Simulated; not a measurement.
# Heat capacity of ZnCu₂SnS₄ from its phonons

ZnCu₂SnS₄ (space group I4̄, No. 82), with a = 5.374 Å and c = 10.754 Å. The phonons behind the curve were computed with PBEsol from force constants that density-functional perturbation theory gave on 4 × 4 × 4 wavevectors (a plane-wave cutoff of 420 eV and 8 × 8 × 8 k-points), at the computed lattice constants.

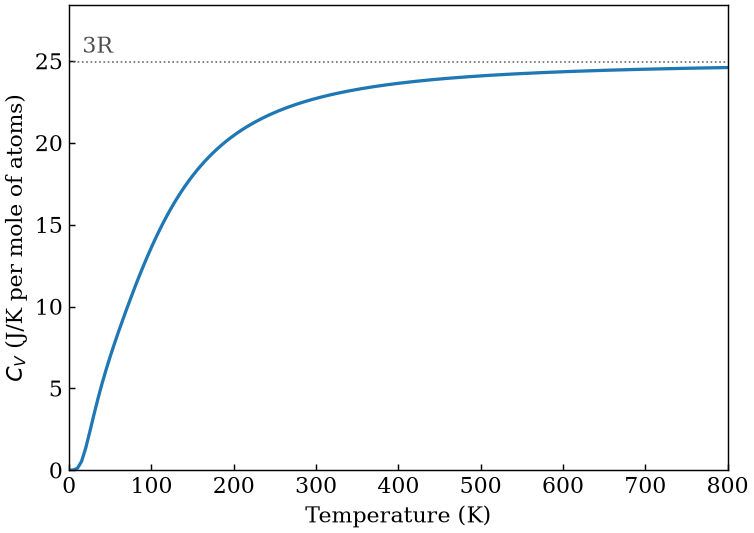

At 300 K the heat capacity is 22.7 J/K per mole of atoms, 91 % of the classical 3R = 24.9. It passes half of the classical value at 90 K. The highest phonon frequency is 348 cm⁻¹, which corresponds to 501 K: far below that temperature the stiffest modes are hardly excited. All of this is harmonic, at constant volume.

Run time: 2.7 min on 1 × NVIDIA GB200 (shared by up to 2 runs) with 16 threads of Arm Neoverse V2, shared host (DFPT phonons, PBEsol, ZnCu2SnS4, 8 atoms, k-mesh 8×8×8, cutoff 420 eV, q-mesh 4×4×4).
